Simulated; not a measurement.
# AlPO4 (I-4): what size, symmetry and threads cost in G0W0

Aim: time one G0W0 calculation on AlPO4 (I-4) in larger cells, without symmetry and on fewer threads.

Main program and level: unnamed code; G0W0 on LDA, plane waves, PAW.

## 1. Starting point

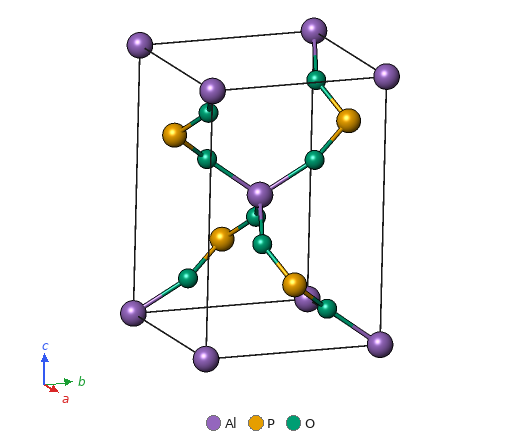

The starting structure, seen slightly off an axis (aluminium purple, phosphorus orange, oxygen teal). This picture shows the conventional cell, with its axes. Bonds to atoms that aren't drawn are left out. Some periodic images of atoms are drawn too.

The cell and positions are those that the Materials Project relaxed with its own functionals (PBE, PBE+U or r2SCAN), kept fixed. The default PAW set here is soft_2. Its files were made with PBE.

## 2. 6 atoms (1×1×1 cells), 4×4×4 mesh

G0W0 replaces the xc potential by the self-energy, built once from these orbitals. Only a window of levels is corrected, while the sums run over the empty bands that the input names.

Input file input.yaml:

```yaml
crystal:
  lattice:
    - [-2.5103561541, 2.5103561541, 3.6890807833]
    - [2.5103561541, -2.5103561541, 3.6890807833]
    - [2.5103561541, 2.5103561541, -3.6890807833]
  atoms:
    - { symbol: Al, position: [0.0, 0.0, 0.0] }
    - { symbol: P, position: [0.75, 0.25, 0.5] }
    - { symbol: O, position: [0.96197863, 0.59811174, 0.82492434] }
    - { symbol: O, position: [0.86294571, 0.03802137, 0.63613311] }
    - { symbol: O, position: [0.7731874, 0.13705429, 0.17507566] }
    - { symbol: O, position: [0.40188826, 0.2268126, 0.36386689] }
kpoints:
  mp_grid: { grid: [4, 4, 4] }
hamiltonian:
  xc: lda
scf:
  occupations: { method: fixed }
gw:
  n_empty_bands: 98
  ecut_chi: 60.0
  qp_bands: [v1, c1]
  qp_kpoints: band_edges
  screening: { model: contour_deformation }
```

On the command line:

```sh
$ dft run input.yaml --threads 16 --pin off --max-ram 36864MiB --backend cpu --events-out ev --progress --plain --runs-dir out
```

Numbers of over 12 decimals in the logs are rounded to 6 here.

The program printed:

```text
Engine: dft, aarch64-unknown-linux-gnu
Pseudopotentials: kind: paw
Pseudopotential: Al, paw, valence charge 3, recommended cutoff 420 eV (normal), Al.paw
Pseudopotential: P, paw, valence charge 5, recommended cutoff 420 eV (normal), P.paw
Pseudopotential: O, paw, valence charge 6, recommended cutoff 420 eV (normal), O.paw
Functional definition: SPW92
  exchange = slater_x
  correlation = pw_c
Crystal: 6 atoms, lattice volume = 92.993 Å³
Basis set: ecut = 420 eV, 1849 PW (Γ)
Bands: 22, of which v1, the nominal top of the filled ones, is band 16 counted from 1 (15 counted from 0)
Symmetry: 4 space group operations
Space group: I-4 (ITA 82), of the structure as read, at distance tolerance 4.5e-5 Å
k-points: 14 of 64 (time reversal used)
Non-local potential: Al, projectors of the file, l = 0: 2, l = 1: 2, l = 2: 1
Non-local potential: P, projectors of the file, l = 0: 2, l = 1: 2, l = 2: 2
Non-local potential: O, projectors of the file, l = 0: 2, l = 1: 2, l = 2: 1
PAW form: soft (Blöchl's): semilocal exchange-correlation on the pseudo side does not see the compensation charge
PAW frozen core: Al, regenerated for the run's functional, and the local potential with it (the file was generated under x = pbe(κ = 0.804, μ = 0.219515), c = pbe(β = 0.066725))
PAW frozen core: P, regenerated for the run's functional, and the local potential with it (the file was generated under x = pbe(κ = 0.804, μ = 0.219515), c = pbe(β = 0.066725))
PAW frozen core: O, regenerated for the run's functional, and the local potential with it (the file was generated under x = pbe(κ = 0.804, μ = 0.219515), c = pbe(β = 0.066725))
PAW one-centre angular grid: Al, 110 points (default); XC on 64 Gauss nodes
PAW one-centre angular grid: P, 110 points (default); XC on 64 Gauss nodes
PAW one-centre angular grid: O, 110 points (default); XC on 64 Gauss nodes
Initial density: superposition of atomic densities (neutral atoms: chi_scale 0, normalization atom), corrected by the library's trained network
Initial wavefunctions: pseudopotential atomic-orbital guess
Functional: x = slater, c = lda
SCF iter   1: F=—  HF=-3465.910547 eV  |F-HF|=—  |Δ(HF+E_count)|=         —  Δρ=1.10e-2  dr2=1.00e-1  ethr=1.77e-3  ⟨swp⟩=5.8  Hψ=1620  notcnv=0  defer=49
preconditioner: auto → none  [insulator: Δε(μ)=5.477 eV  Ē_g=16.323 eV  n_scr=14 (ndim 8)  ℏωp=21.8 eV  f_vac=0.270  ε∞_Penn≈2.8]
SCF iter   2: F=—  HF=-3465.885570 eV  |F-HF|=—  |Δ(HF+E_count)|=   2.50e-2  Δρ=5.40e-3  dr2=1.31e-2  ethr=3.13e-4  ⟨swp⟩=3.0  Hψ=630  notcnv=0  defer=55
SCF iter   3: F=—  HF=-3465.881072 eV  |F-HF|=—  |Δ(HF+E_count)|=   4.50e-3  Δρ=1.31e-3  dr2=6.08e-4  ethr=4.10e-5  ⟨swp⟩=2.5  Hψ=492  notcnv=0  defer=56
SCF iter   4: F=—  HF=-3465.880841 eV  |F-HF|=—  |Δ(HF+E_count)|=   2.32e-4  Δρ=2.15e-4  dr2=7.81e-5  ethr=1.90e-6  ⟨swp⟩=3.0  Hψ=537  notcnv=0  defer=55
SCF iter   5: F=—  HF=-3465.880813 eV  |F-HF|=—  |Δ(HF+E_count)|=   2.78e-5  Δρ=5.40e-5  dr2=1.40e-6  ethr=2.44e-7  ⟨swp⟩=2.4  Hψ=453  notcnv=0  defer=52
SCF iter   6: F=-3465.880813 eV  HF=-3465.880813 eV  |F-HF|=2.33e-8  |Δ(HF+E_count)|=   1.57e-7  Δρ=8.00e-6  dr2=3.84e-8  ethr=3.13e-10  ⟨swp⟩=13.4  Hψ=1868  notcnv=0
SCF 1 converged in 6 iterations: F = -3465.880813 eV  dr2 = 3.84e-8
[...]
NSCF: frozen V_eff on 14 k-points
G₀W₀ screening: q 1/14
[... further progress lines ...]
NSCF: frozen V_eff on 1 k-points
NSCF: frozen V_eff on 1 k-points
SCF converged after 6 iterations
Free energy (F): -3465.880813 eV
Harris-Foulkes:  -3465.880813 eV  (|F-HF|=2.33e-8)
Internal energy: -3465.880813 eV  (E = F + TS)
E sigma→0 (E₀):  -3465.880813 eV
Fermi energy:    0.169601 eV
--- Per-component energies (eV) ---
  E_band       = -212.912135
  E_kinetic    = 814.353191
  E_local      = -2476.677457  (includes V_loc(G=0)·N_el)
  E_nonlocal   = 243.217169
  E_hartree    = 918.391726
  E_xc         = -392.605074
  E_vxc        = -465.865578  (∫ρ·V_xc dr)
  E_paw        = -1576.449431  (= ΣΔE_a)
  E_vpaw       = -164.725894  (= ΣTr[D̂ρ^β])
  E_aug_tail   = 0.010360  (compensation charges beyond the density's cutoff)
  E_ewald      = -996.682051
  E_core_change = 0.560754  (= ΣΔE_core)
  E_smearing   = -0.000000  (= −TS)
  E_closure    = 0.000000  (closes the sum)
  Σ components = -3465.880813   (vs F -3465.880813, Δ=0.00e0)
--- Band table (eV; the first three rows and the last of 14) ---
  k-point 0: bands = [... 12 lower, -1.5527, -0.3998, 0.1696, 0.1696, 5.8057, 8.8032, 10.3936, 10.3936, ... 2 higher]
  k-point 1: bands = [... 12 lower, -1.6236, -0.3494, 0.0073, 0.0515, 6.9318, 9.3255, 9.5913, 10.1462, ... 2 higher]
  k-point 2: bands = [... 12 lower, -1.4157, -0.3788, -0.1272, -0.1153, 8.5979, 9.1914, 9.9960, 10.0569, ... 2 higher]
  k-point 13: bands = [... 12 lower, -1.9280, -0.7003, -0.1016, -0.1016, 8.4702, 8.9741, 10.1330, 10.1330, ... 2 higher]
--- G₀W₀: contour deformation, 5 samples at zero and on the imaginary axis and 2 off it, 64 q-points, 98 empty bands' worth ---
  eigenvalues of the whole cell's RPA ε∞ on this k-mesh (on a slab, of 1 + 4πα/V) = 2.1028, 2.1028, 2.1127; static W/v taken at q = 0 is 0.474815
  gw.qp_kpoints: band_edges: 14 of 14 stored k-points solved, in 1 pass; an edge of the gap read off the rows below is read off those points alone
    ik  band        ε_KS         Σx   Σc(E_QP)       V_xc       Z   E_QP_lin       E_QP  E_QP is
     0    16      0.1696   -26.5341     4.3131   -20.7481  0.8148    -1.3220    -1.3033  root
     0    17      5.8057    -6.0016    -2.9920   -10.5009  0.8812     7.3253     7.3130  root
     1    16      0.0515   -26.5155     4.3257   -20.7079  0.8144    -1.4495    -1.4304  root
     1    17      6.9318    -6.4648    -2.9668   -11.0888  0.8757     8.6049     8.5889  root
     2    16     -0.1153   -26.6247     4.3459   -20.7979  0.8140    -1.6154    -1.5961  root
     2    17      8.5979    -5.2573    -3.0452   -10.0311  0.8743    10.3458    10.3265  root
     3    16      0.0941   -26.4288     4.3091   -20.6325  0.8147    -1.4124    -1.3931  root
     3    17      6.6347    -6.3490    -2.9857   -10.9565  0.8772     8.2716     8.2565  root
     4    16      0.0050   -26.5139     4.3343   -20.6915  0.8142    -1.5025    -1.4831  root
     4    17      8.1907    -6.1546    -3.0963   -11.0456  0.8722    10.0060     9.9854  root
     5    16     -0.0260   -26.4831     4.3344   -20.6529  0.8140    -1.5415    -1.5218  root
     5    17      8.2809    -6.7217    -3.1044   -11.6932  0.8696    10.1707    10.1480  root
     6    16      0.0498   -26.3924     4.3080   -20.5900  0.8146    -1.4641    -1.4446  root
     6    17      8.0666    -7.3064    -3.4186   -12.7240  0.8679    10.0918    10.0656  root
[...]
11    17      7.7598    -6.4171    -3.0328   -11.2086  0.8728     9.5376     9.5185  root
    12    16     -0.1588   -26.2803     4.3277   -20.4361  0.8136    -1.6958    -1.6753  root
    12    17      9.0099    -4.5755    -2.9466    -9.1875  0.8753    10.6936    10.6752  root
    13    16     -0.1016   -26.3861     4.3209   -20.5701  0.8138    -1.6165    -1.5967  root
    13    17      8.4702    -5.4626    -3.0181   -10.2358  0.8733    10.2453    10.2254  root
```

The job ended after 9 s (16 threads of Arm Neoverse V2, shared host; peak memory 1.1 GiB; 99 s of CPU time).

The column dr2 measures how far the density is from self-consistency, as an energy; F and HF (Harris–Foulkes) agree once it is small.

This step gave:

```yaml
bands_summed: 114
rpa_eps_infinity_on_this_mesh_eigenvalues: 2.103, 2.103, 2.113
plane_waves_in_the_screening_matrix: 113
q_points_in_the_mesh: 64
g0w0_gap_on_the_mesh: 8.616 eV
k_of_the_valence_top: 0, 0, 0
k_of_the_conduction_bottom: 0, 0, 0
starting_gap_on_the_mesh: 5.636 eV
z_at_the_valence_top: 0.8148
z_at_the_conduction_bottom: 0.8812
least_direct_g0w0_gap_on_the_computed_points: 8.616 eV
```

The gap on the mesh goes from 5.64 eV to 8.62 eV, a correction of +2.98 eV. Between the two edge states, bare exchange in place of the xc potential would open the gap by 10.29 eV, and correlation takes back 7.31 eV.

## 3. No symmetry, 4×4×4 mesh

Edit input.yaml of step 2 so:

```diff
@@ -12,2 +12,3 @@
     - { symbol: O, position: [0.40188826, 0.2268126, 0.36386689] }
+  symmetry: { detect: false }
 kpoints:
```

The program printed:

```text
[...]
Crystal: 6 atoms, lattice volume = 92.993 Å³
Basis set: ecut = 420 eV, 1849 PW (Γ)
Bands: 22, of which v1, the nominal top of the filled ones, is band 16 counted from 1 (15 counted from 0)
Symmetry: 1 space group operations
k-points: 36 of 64 (time reversal used)
[...]
3    17      6.6347    -6.3490    -2.9857   -10.9565  0.8772     8.2716     8.2566  root
[...]
34    16     -0.1588   -26.2803     4.3277   -20.4361  0.8136    -1.6959    -1.6753  root
    34    17      9.0099    -4.5755    -2.9466    -9.1875  0.8753    10.6936    10.6752  root
    35    16     -0.1016   -26.3861     4.3209   -20.5701  0.8138    -1.6165    -1.5967  root
    35    17      8.4702    -5.4626    -3.0181   -10.2358  0.8733    10.2453    10.2254  root
[key lines of the parts left out:]
SCF converged after 6 iterations
Free energy (F): -3465.880813 eV
Fermi energy:    0.169602 eV
```

Run time: 30 s. Hardware: 16 threads; peak memory 1.4 GiB; 5.5 min of CPU time.

This step gave:

* bands summed: 114
* RPA ε∞ on this mesh (eigenvalues): 2.103, 2.103, 2.113
* plane waves in the screening matrix: 113
* G0W0 gap on the mesh: 8.616 eV
* k of the valence top: 0, 0, 0
* k of the conduction bottom: 0, 0, 0
* starting gap on the mesh: 5.636 eV
* least direct G0W0 gap on the computed points: 8.616 eV

Against the run with 4×4×4 mesh, 98 empty bands, screening to 60 eV, the gap moves by +0.000 eV.

## 4. 1 thread, 4×4×4 mesh

Edit input.yaml of step 3 so:

```diff
@@ -12,3 +12,2 @@
     - { symbol: O, position: [0.40188826, 0.2268126, 0.36386689] }
-  symmetry: { detect: false }
 kpoints:
```

On the command line:

```sh
$ dft run input.yaml --threads 1 --pin off --max-ram 36864MiB --backend cpu --events-out ev --progress --plain --runs-dir out
```

The program printed:

```text
[...]
Crystal: 6 atoms, lattice volume = 92.993 Å³
Basis set: ecut = 420 eV, 1849 PW (Γ)
Bands: 22, of which v1, the nominal top of the filled ones, is band 16 counted from 1 (15 counted from 0)
Symmetry: 4 space group operations
[...]
k-points: 14 of 64 (time reversal used)
[...]
3    17      6.6347    -6.3490    -2.9857   -10.9565  0.8772     8.2716     8.2565  root
[...]
12    16     -0.1588   -26.2803     4.3277   -20.4361  0.8136    -1.6958    -1.6753  root
    12    17      9.0099    -4.5755    -2.9466    -9.1875  0.8753    10.6936    10.6752  root
    13    16     -0.1016   -26.3861     4.3209   -20.5701  0.8138    -1.6165    -1.5967  root
    13    17      8.4702    -5.4626    -3.0181   -10.2358  0.8733    10.2453    10.2254  root
[key lines of the parts left out:]
SCF converged after 6 iterations
Free energy (F): -3465.880813 eV
Fermi energy:    0.169601 eV
```

Elapsed: 72 s, on 1 thread; peak memory 0.36 GiB.

This step gave:

* bands summed: 114
* RPA ε∞ on this mesh (eigenvalues): 2.103, 2.103, 2.113
* plane waves in the screening matrix: 113
* G0W0 gap on the mesh: 8.616 eV
* k of the valence top: 0, 0, 0
* k of the conduction bottom: 0, 0, 0
* starting gap on the mesh: 5.636 eV
* least direct G0W0 gap on the computed points: 8.616 eV

Against the run with 4×4×4 mesh, 98 empty bands, screening to 60 eV, the gap moves by +0.000 eV.

## 5. 2 threads, 4×4×4 mesh

input.yaml is that of step 4.

On the command line:

```sh
$ dft run input.yaml --threads 2 --pin off --max-ram 36864MiB --backend cpu --events-out ev --progress --plain --runs-dir out
```

The program printed:

```text
[...]
Crystal: 6 atoms, lattice volume = 92.993 Å³
Basis set: ecut = 420 eV, 1849 PW (Γ)
Bands: 22, of which v1, the nominal top of the filled ones, is band 16 counted from 1 (15 counted from 0)
Symmetry: 4 space group operations
[...]
k-points: 14 of 64 (time reversal used)
[...]
3    17      6.6347    -6.3490    -2.9857   -10.9565  0.8772     8.2716     8.2565  root
[...]
12    16     -0.1588   -26.2803     4.3277   -20.4361  0.8136    -1.6958    -1.6753  root
    12    17      9.0099    -4.5755    -2.9466    -9.1875  0.8753    10.6936    10.6752  root
    13    16     -0.1016   -26.3861     4.3209   -20.5701  0.8138    -1.6165    -1.5967  root
    13    17      8.4702    -5.4626    -3.0181   -10.2358  0.8733    10.2453    10.2254  root
[key lines of the parts left out:]
SCF converged after 6 iterations
Free energy (F): -3465.880813 eV
Fermi energy:    0.169601 eV
```

Wall time 38 s (2 threads); peak memory 0.42 GiB; 73 s of CPU time.

Numbers from this step:

```yaml
bands_summed: 114
rpa_eps_infinity_on_this_mesh_eigenvalues: 2.103, 2.103, 2.113
plane_waves_in_the_screening_matrix: 113
g0w0_gap_on_the_mesh: 8.616 eV
k_of_the_valence_top: 0, 0, 0
k_of_the_conduction_bottom: 0, 0, 0
starting_gap_on_the_mesh: 5.636 eV
least_direct_g0w0_gap_on_the_computed_points: 8.616 eV
```

Against the run with 4×4×4 mesh, 98 empty bands, screening to 60 eV, the gap moves by +0.000 eV.

## 6. 4 threads, 4×4×4 mesh

input.yaml is that of step 5.

On the command line:

```sh
$ dft run input.yaml --threads 4 --pin off --max-ram 36864MiB --backend cpu --events-out ev --progress --plain --runs-dir out
```

The program printed:

```text
[...]
Crystal: 6 atoms, lattice volume = 92.993 Å³
Basis set: ecut = 420 eV, 1849 PW (Γ)
Bands: 22, of which v1, the nominal top of the filled ones, is band 16 counted from 1 (15 counted from 0)
Symmetry: 4 space group operations
[...]
k-points: 14 of 64 (time reversal used)
[...]
3    17      6.6347    -6.3490    -2.9857   -10.9565  0.8772     8.2716     8.2565  root
[...]
12    16     -0.1588   -26.2803     4.3277   -20.4361  0.8136    -1.6958    -1.6753  root
    12    17      9.0099    -4.5755    -2.9466    -9.1875  0.8753    10.6936    10.6752  root
    13    16     -0.1016   -26.3861     4.3209   -20.5701  0.8138    -1.6165    -1.5967  root
    13    17      8.4702    -5.4626    -3.0181   -10.2358  0.8733    10.2453    10.2254  root
[key lines of the parts left out:]
SCF converged after 6 iterations
Free energy (F): -3465.880813 eV
Fermi energy:    0.169601 eV
```

It took 22 s on 4 threads; peak memory 0.55 GiB.

(Unchanged from step 5.)

Against the run with 4×4×4 mesh, 98 empty bands, screening to 60 eV, the gap moves by +0.000 eV.

## 7. 8 threads, 4×4×4 mesh

input.yaml is that of step 6.

On the command line:

```sh
$ dft run input.yaml --threads 8 --pin off --max-ram 36864MiB --backend cpu --events-out ev --progress --plain --runs-dir out
```

The program printed:

```text
[...]
Crystal: 6 atoms, lattice volume = 92.993 Å³
Basis set: ecut = 420 eV, 1849 PW (Γ)
Bands: 22, of which v1, the nominal top of the filled ones, is band 16 counted from 1 (15 counted from 0)
Symmetry: 4 space group operations
[...]
k-points: 14 of 64 (time reversal used)
[...]
3    17      6.6347    -6.3490    -2.9857   -10.9565  0.8772     8.2716     8.2565  root
[...]
12    16     -0.1588   -26.2803     4.3277   -20.4361  0.8136    -1.6958    -1.6753  root
    12    17      9.0099    -4.5755    -2.9466    -9.1875  0.8753    10.6936    10.6752  root
    13    16     -0.1016   -26.3861     4.3209   -20.5701  0.8138    -1.6165    -1.5967  root
    13    17      8.4702    -5.4626    -3.0181   -10.2358  0.8733    10.2453    10.2254  root
[key lines of the parts left out:]
SCF converged after 6 iterations
Free energy (F): -3465.880813 eV
Fermi energy:    0.169601 eV
```

Elapsed: 14 s, on 8 threads; peak memory 0.79 GiB; 85 s of CPU time.

This step gave:

- bands summed: 114
- RPA ε∞ on this mesh (eigenvalues): 2.103, 2.103, 2.113
- plane waves in the screening matrix: 113
- G0W0 gap on the mesh: 8.616 eV
- k of the valence top: 0, 0, 0
- k of the conduction bottom: 0, 0, 0
- starting gap on the mesh: 5.636 eV
- least direct G0W0 gap on the computed points: 8.616 eV

Against the run with 4×4×4 mesh, 98 empty bands, screening to 60 eV, the gap moves by +0.000 eV.

## 8. 12 atoms (2×1×1 cells), 2×4×4 mesh

Input file input.yaml:

```yaml
crystal:
  lattice:
    - [-5.0207123082, 5.0207123082, 7.3781615666]
    - [2.5103561541, -2.5103561541, 3.6890807833]
    - [2.5103561541, 2.5103561541, -3.6890807833]
  atoms:
    - { symbol: Al, position: [0.0, 0.0, 0.0] }
    - { symbol: P, position: [0.375, 0.25, 0.5] }
    - { symbol: O, position: [0.480989315, 0.59811174, 0.82492434] }
    - { symbol: O, position: [0.431472855, 0.03802137, 0.63613311] }
    - { symbol: O, position: [0.3865937, 0.13705429, 0.17507566] }
    - { symbol: O, position: [0.20094413, 0.2268126, 0.36386689] }
    - { symbol: Al, position: [0.5, 0.0, 0.0] }
    - { symbol: P, position: [0.875, 0.25, 0.5] }
    - { symbol: O, position: [0.980989315, 0.59811174, 0.82492434] }
    - { symbol: O, position: [0.931472855, 0.03802137, 0.63613311] }
    - { symbol: O, position: [0.8865937, 0.13705429, 0.17507566] }
    - { symbol: O, position: [0.70094413, 0.2268126, 0.36386689] }
kpoints:
  mp_grid: { grid: [2, 4, 4] }
hamiltonian:
  xc: lda
scf:
  occupations: { method: fixed }
gw:
  n_empty_bands: 196
  ecut_chi: 60.0
  qp_bands: [v1, c1]
  qp_kpoints: band_edges
  screening: { model: contour_deformation }
```

On the command line:

```sh
$ dft run input.yaml --threads 16 --pin off --max-ram 36864MiB --backend cpu --events-out ev --progress --plain --runs-dir out
```

The program printed:

```text
[...]
Crystal: 12 atoms, lattice volume = 185.985 Å³
Basis set: ecut = 420 eV, 3669 PW (Γ)
Bands: 44, of which v1, the nominal top of the filled ones, is band 32 counted from 1 (31 counted from 0)
Symmetry: 2 space group operations
[...]
k-points: 20 of 32 (time reversal used)
[...]
3    33      6.6348    -6.3491    -2.9856   -10.9565  0.8772     8.2716     8.2566  root
[...]
18    32      0.0051   -26.5138     4.3342   -20.6915  0.8142    -1.5024    -1.4830  root
    18    33      8.1723    -6.4305    -3.0778   -11.3233  0.8711    10.0085     9.9873  root
    19    32     -0.0302   -26.3740     4.3189   -20.5576  0.8141    -1.5474    -1.5276  root
    19    33      8.1724    -6.4305    -3.0778   -11.3233  0.8711    10.0085     9.9873  root
[key lines of the parts left out:]
SCF converged after 8 iterations
Free energy (F): -6931.761625 eV
Fermi energy:    0.169738 eV
```

The job ended after 52 s (16 threads; peak memory 4.2 GiB).

This step gave:

| Property | Result |
| --- | --- |
| bands summed | 228 |
| RPA ε∞ on this mesh (eigenvalues) | 2.103, 2.103, 2.113 |
| plane waves in the screening matrix | 209 |
| G0W0 gap on the mesh | 8.616 eV |
| k of the valence top | 0, 0, 0 |
| k of the conduction bottom | 0, 0, 0 |
| starting gap on the mesh | 5.636 eV |
| least direct G0W0 gap on the computed points | 8.616 eV |

The gap on the mesh goes from 5.64 eV to 8.62 eV, a correction of +2.98 eV. Between the two edge states, bare exchange in place of the xc potential would open the gap by 10.29 eV, and correlation takes back 7.30 eV.

[end of part 1 of 2]

[Paths, hosts, dates, memory and timing lines, banners, echoed tables and standing remarks are left out of the program output.]

[Logs are printed without paths, hosts, clocks, repeated set-up lines and the standing remarks that a program may print on its own settings, such as how far it seeks lower states.]

[Runs of the session that timed out or met a known fault of the program may be left out.]

[Cells called generated may have been cut or substituted from an entry of the Crystallography Open Database or the Materials Project.]

[Hosts, paths, dates, database ids (printed as entryN), source tags and the programs' standing remarks are cut or masked in the printed files.]
